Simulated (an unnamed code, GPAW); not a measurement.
**Energy-loss spectra of MoS2 at finite momentum**

What would EELS show for MoS2 at finite q? The cell is first relaxed with the unnamed code.

Calculated with GPAW 26.7.0; DFT, LDA, plane-wave PAW (GPAW data sets), scalar-relativistic, RPA, finite momentum transfer.

## (1) The structure

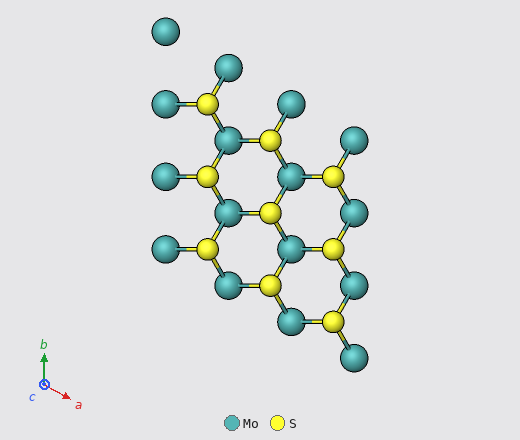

The starting structure, seen from above (molybdenum teal, sulfur yellow). 3×3×1 cells are drawn. Bonds to atoms that aren't drawn are left out. Some periodic images of atoms are drawn too.

The cell holds 3 atoms: 1 Mo and 2 S. Cell: a = 3.169 Å, b = 3.169 Å, c = 30.061 Å, α = 90.0°, β = 90.0°, γ = 120.0°. It derives from MoS2. One layer cut from layered MoS2. Vacuum lies along c. The height across the vacuum is the one that the program set for its solve, not the one typed.

## (2) Relaxation

Spectra hang on bond lengths, so the cell is first brought to its minimum.

This step: DFT, LDA, plane-wave PAW, default files, scalar-relativistic, relaxation (unnamed code).

input.yaml reads:

```yaml
crystal:
  lattice:
    - [3.169, 0.0, 0.0]
    - [-1.5845, 2.7444345, 0.0]
    - [0.0, 0.0, 19.130296]
  atoms:
    - { symbol: Mo, position: [0.0, 0.0, 0.5] }
    - { symbol: S, position: [0.66666667, 0.33333333, 0.41818485] }
    - { symbol: S, position: [0.66666667, 0.33333333, 0.58181515] }
  periodic: [true, true, false]
kpoints:
  mp_grid: { grid: [8, 8, 1] }
scf:
  occupations: { method: fermi_dirac, width: 0.05 }
hamiltonian:
  xc: lda
output:
  forces: true
  stress: true
  write_density: true
  write_potential: true
  elf: true
  volumetric_format: npy
relax:
  f_tol: 0.02
  max_steps: 50
  cell: {}
```

On the command line:

```bash
$ dft run input.yaml --threads 1 --pin off --max-ram 4096MiB --backend cpu --events-out ev --progress --plain --runs-dir out
```

Numbers of over 12 decimals in the logs are rounded to 6 here.

Log:

```text
[...]
F+E_penalty+E_count = -6584.77724957 eV   max|allowed force component| = 1.013e-2 eV/Å   (the final SCF, on the basis selected at the relaxed cell)
  cell:  # Å, volume = 253.4188 Å³
    - [3.120006, 0.0, 0.0]
    - [-1.560003, 2.702004, 0.0]
    - [0.0, 0.0, 30.060592]
  atoms:
    - { symbol: Mo, position: [-2.4671622953265834e-17, -4.934324549294137e-17, 0.318196] }
    - { symbol: S, position: [0.666667, 0.333333, 0.266524] }
    - { symbol: S, position: [0.666667, 0.333333, 0.369868] }
[key lines of the parts left out:]
SCF converged after 7 iterations
Free energy (F): -6584.777250 eV
Fermi energy:    -5.222067 eV
P = ½ c Tr σ = -0.0248 N/m
```

Elapsed: 19 s, on 1 thread of Arm Neoverse V2, shared host; peak memory 0.38 GiB.

With the open boundary the program solves in a cell lengthened to 30.1 Å along the normal; volumes below are of that cell.

The steps of the relaxation:

```tsv
step	energy less that of the first step (eV)	largest force component (eV/Å)	volume (Å³)
1	0.0000	0.5581	261.44
2	-0.0389	0.0789	252.58
3	-0.0394	0.0102	253.42
4*	-0.0393	0.0101	253.42
```

Relaxation steps marked * repeat the geometry before them on a plane-wave basis chosen anew for their cell, so energy and pressure can jump there.

Forces are held to the 12 operations that the run works with; a distortion that breaks them can't arise in this run.

```tsv
cell as run	before	after	change
a (Å)	3.169	3.120	-1.5 %
b (Å)	3.169	3.120	-1.5 %
```

The atoms that moved most (Å, along periodic axes as changes of fractional coordinates times the final cell, across vacuum about the mean position):

```tsv
atom	dx	dy	dz	length
S3	0.000	0.000	-0.012	0.012
S2	0.000	0.000	0.012	0.012
```

Final coordinates:

```
Mo S
1.0
     3.12001    0.00000    0.00000
    -1.56000    2.70200    0.00000
     0.00000    0.00000   30.06059
Mo S
1 2
Direct
  0.00000 0.00000 0.31820
  0.66667 0.33333 0.26652
  0.66667 0.33333 0.36987
```

The relaxation ends with a largest force component of 0.010 eV/Å.

## (3) Ground state

First the ground state: is it a metal or has it a gap?

This step: DFT, LDA, plane-wave PAW (GPAW data sets), scalar-relativistic, ground state (GPAW 26.7.0).

The cell differs from the one that the last finished run ended in (c 30.061 → 19.130 Å).

gs.py reads:

```python
from ase import Atoms
from ase.dft.bandgap import bandgap
from gpaw import GPAW, PW, FermiDirac

atoms = Atoms(['Mo', 'S', 'S'],
              cell=[[3.12000556, 0.00000000, 0.00000000],
                    [-1.56000278, 2.70200407, 0.00000000],
                    [0.00000000, 0.00000000, 19.13029600]],
              scaled_positions=[[1.00000000, 1.00000000, 0.50000000],
                                [0.66666667, 0.33333333, 0.41880454],
                                [0.66666667, 0.33333333, 0.58119546]],
              pbc=[True, True, False])
atoms.calc = GPAW(mode=PW(500), xc='LDA', kpts={'size': (8, 8, 1), 'gamma': True},
                  occupations=FermiDirac(0.05), maxiter=150, txt='gs.txt')
print('energy (eV)', atoms.get_potential_energy())
print('Fermi level (eV)', atoms.calc.get_fermi_level())
print('valence electrons', atoms.calc.get_number_of_electrons())
print('gap (eV)', bandgap(atoms.calc, output=None)[0])
print('direct gap (eV)', bandgap(atoms.calc, direct=True, output=None)[0])
atoms.calc.write('gs.gpw')
```

On the command line:

```bash
$ OMP_NUM_THREADS=1 python gs.py
```

Log:

```text
__  _  _
 | _ |_)|_||  |
 |__||  | ||/\| - 26.7.0

Versions:
  Python: 3.12.14
  ASE:    3.29.0
  Numpy:  2.5.5
  Scipy:  1.18.1
  Libxc:  7.0.0

Input parameters:
  mode=PW(ecut=500.0),
  kpts=MonkhorstPack(size=(8, 8, 1), gamma=True),
  maxiter=150,
  occupations=Occupations(name='fermi-dirac', width=0.05, fixmagmom=False),
  xc=XC(name='LDA')

Diagonalizing LCAO Hamiltonian
Converting LCAO to pw mode

       S
[...]
|         18 |         4.108 |     0.000 |
|         19 |         4.689 |     0.000 |

Gap: 2.136 eV
Transition (v -> c):
  (s=0, k=0, n=12, [0.00, 0.00, 0.00]) -> (s=0, k=16, n=13, [0.38, 0.38, 0.00])
Direct/indirect transitions are different
Direct gap: 2.162 eV
Transition at: (s=0, k=12, n=12, [0.25, 0.38, 0.00])
vacuum-level: 4.453  # V

--- standard output ---
energy (eV) -24.745273
Fermi level (eV) -0.775703
valence electrons 26.0
gap (eV) 2.136403
direct gap (eV) 2.162395
[key lines of the parts left out:]
Converged in 10 steps
Free energy:     -24.745273
dipole moment: (-2.212054, -12.233068, 0.000006)  # |e|*Ang
```

Numbers from this step:

| Property | Result |
| --- | --- |
| energy | -24.75 eV |
| Fermi energy | -0.7757 eV |
| gap on the k-mesh | 2.136 eV |
| direct gap on the mesh | 2.162 eV |
| electrons | 26 |

There is a gap, 2.14 eV on this mesh (points off the mesh can give less).

## (4) Bands for the response

At the fixed density, many empty bands are solved on the mesh of the response, since the spectrum sums over them.

This step: DFT, LDA, plane-wave PAW (GPAW data sets), scalar-relativistic, bands at fixed density (GPAW 26.7.0).

nscf.py reads:

```python
from ase.dft.bandgap import bandgap
from gpaw import GPAW, FermiDirac

calc = GPAW('gs.gpw').fixed_density(kpts={'size': (24, 24, 1), 'gamma': True}, nbands=51, convergence={'bands': 45},
                                    occupations=FermiDirac(0.001), txt='nscf.txt')
print('gap (eV)', bandgap(calc, output=None)[0])
print('direct gap (eV)', bandgap(calc, direct=True, output=None)[0])
print('top band over the Fermi level (eV)', min(calc.get_eigenvalues(kpt=k)[44] for k in range(len(calc.get_ibz_k_points()))) - calc.get_fermi_level())
calc.write('full.gpw', mode='all')
```

On the command line:

```bash
$ OMP_NUM_THREADS=1 python nscf.py
```

Log:

```text
Diagonalizing LCAO Hamiltonian
Converting LCAO to pw mode
convergence criteria:
- Maximum integral of absolute [eigenst]ate change: 4e-08 eV^2 / valence electron
maximum number of iterations: 150

SCF iterations
|iter     |      energy | eigst |  dens |
|iter:   1||             | +3.43 |       |
|iter:   2||             | +2.08 |       |
|iter:   3||             | +1.19 |       |
[...]
|iter:  14||             | -6.70 |       |
|iter:  15||             | -7.07 |       |
|iter:  16||             | -7.45c|       |
SCF steps: 16
  __  _  _
 | _ |_)|_||  |
 |__||  | ||/\| - 26.7.0

Versions:
  Python: 3.12.14
  ASE:    3.29.0
  Numpy:  2.5.5
  Scipy:  1.18.1
  Libxc:  7.0.0

Input parameters:
  mode=PW(ecut=500.0),
  convergence={'bands': 45},
  gpts=array([ 18,  18, 100]),
  kpts=MonkhorstPack(size=(24, 24, 1), gamma=True),
  maxiter=150,
  nbands=51,
  occupations=Occupations(name='fermi-dirac', width=0.001, fixmagmom=False),
  parallel={},
  xc=XC(name='LDA')

--- standard output ---
gap (eV) 1.846895
direct gap (eV) 1.846895
top band over the Fermi level (eV) 17.633736
```

This step gave:

```
gap on the k-mesh      : 1.847 eV
direct gap on the mesh : 1.847 eV
```

## (5) Loss at finite momentum

The inverse dielectric function at finite momentum is what electrons and inelastic X-rays measure.

This step: DFT, LDA, plane-wave PAW (GPAW data sets), scalar-relativistic, RPA, finite momentum transfer (GPAW 26.7.0).

eels.py reads:

```python
import numpy as np
from gpaw.response.df import DielectricFunction

df = DielectricFunction('full.gpw', frequencies={'type': 'nonlinear', 'domega0': 0.03, 'omega2': 8},
                        ecut=80,
                        eta=0.1,
                        nbands=45,
                        truncation='2D',
                        txt='df.txt')
for i, q_c in enumerate([[0.0000000000, 0.0416666667, 0.0000000000], [0.0000000000, 0.0833333333, 0.0000000000], [0.0000000000, 0.2083333333, 0.0000000000], [0.0000000000, 0.3333333333, 0.0000000000], [0.0000000000, 0.5000000000, 0.0000000000]]):
    df.get_eels_spectrum(xc='RPA', q_c=np.array(q_c), filename=f'eels_{i}.csv')
```

On the command line:

```bash
$ OMP_NUM_THREADS=1 python eels.py
```

Log:

```text
Using integrator: PointIntegrator
NonLinearFrequencyDescriptor(from 0.000 to 86.247 eV, 527 points)
Nonperiodic BCs:  [False False  True]
Using integrator: PointIntegrator
NonLinearFrequencyDescriptor(from 0.000 to 86.247 eV, 527 points)
Nonperiodic BCs:  [False False  True]

Calculating chi0 body with:
    Ground state adapter containing:
    Number of spins: 1
    Number of kpoints: 576
    Number of irreducible kpoints: 157
    Number of completely occupied states: 13
    Number of partially occupied states: 13

    Linear response parametrization:
    q_c: [0.0, 0.0416666667, 0.0]
    Number of frequency points: 527
    Planewave cutoff: 80.0
    Number of bands: 45
    Number of planewaves: 256
    Broadening (eta): 0.1

Integrating chi0 body.

Symmetries of q_c:
    Direct symmetries (Uq -> q): 4
    Indirect symmetries (TUq -> q): 0
In total 4 allowed symmetries.

300 groups of equivalent kpoints. 47.916667% reduction.

Integral kind: spectral function
```

This step gave:

| Item | Value |
| --- | --- |
| centre of weight of the strongest loss peak in the window | 13.42 eV |

The loss function −Im 1/ε(q,E) has structure finer than the step of the table below, so its rows give means over 1 eV, whole bins alone (the curve runs from 0 to 17.6 eV). Peaks (eV: height): q = 0.10 Å⁻¹ 7.4: 1.50, 8.3: 1.49, 13.0: 1.54, 14.2: 1.45; q = 0.19 Å⁻¹ 8.5: 0.780, 16.4: 1.27; q = 0.48 Å⁻¹ 9.0: 0.350, 16.9: 0.578; q = 0.78 Å⁻¹ 9.6: 0.239, 16.7: 0.298; q = 1.16 Å⁻¹ 6.6: 0.0878, 9.7: 0.168.

The momentum lies along (0.00, 1.00, 0.00); shown as far as the bands summed reach, 18 eV; for a sheet the height is as the program scales it. Table of loss function −Im 1/ε(q,E) by energy loss; means over each step:

```tsv
energy loss (eV)	q = 0.10 Å⁻¹	q = 0.19 Å⁻¹	q = 0.48 Å⁻¹	q = 0.78 Å⁻¹	q = 1.16 Å⁻¹
1	0.00492	0.00213	9.5e-4	6.9e-4	4.2e-4
2	0.0373	0.0150	0.00785	0.00650	0.00199
3	0.144	0.0630	0.0323	0.0239	0.0169
4	0.341	0.132	0.0531	0.0409	0.0242
5	0.540	0.201	0.0735	0.0486	0.0329
6	0.703	0.276	0.102	0.0647	0.0464
7	1.06	0.383	0.137	0.0874	0.0719
8	1.33	0.608	0.181	0.103	0.0698
9	0.878	0.582	0.318	0.196	0.100
10	0.719	0.423	0.200	0.180	0.132
11	0.951	0.438	0.188	0.126	0.0992
12	1.32	0.620	0.207	0.136	0.0921
13	1.41	0.834	0.263	0.150	0.114
14	1.35	0.937	0.330	0.179	0.123
15	1.17	1.07	0.370	0.204	0.128
16	0.979	1.15	0.458	0.253	0.140
17	0.607	0.937	0.524	0.283	0.174
```

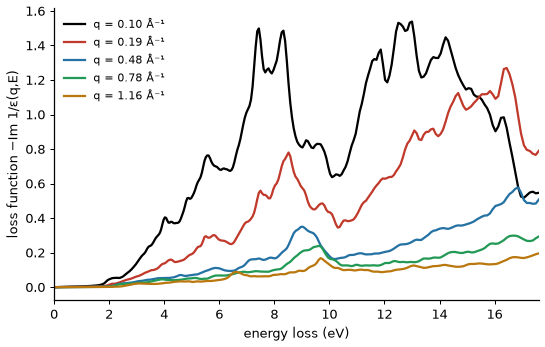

Loss function −Im 1/ε(q,E) against energy loss.

## (6) Results

```yaml
centre_of_weight_of_the_strongest_loss_peak_in_the_window: 13.4 eV
```

At q = 0.10 Å⁻¹ the loss function has distinct maxima near 7.4 eV, 8.3 eV, 13.0 eV and 14.2 eV. Heights and fine structure depend on the k-mesh and the broadening typed. The window ends at 18 eV, and stronger loss can lie above it. Excitons are missing, and the LDA gap sets the onset of loss too low as a rule. Besides steps told in other documents, this task had 1 run with a known fault of program or setting; those not told in a step above aren't shown.

[Machine, clock and banner lines and Python warnings are left out of the logs.]

[Logs are printed without paths, hosts, clocks, repeated set-up lines and the standing remarks that a program may print on its own settings, such as how far it seeks lower states.]

[Hosts, paths, dates, database ids (printed as entryN), source tags and the programs' standing remarks are cut or masked in the printed files.]
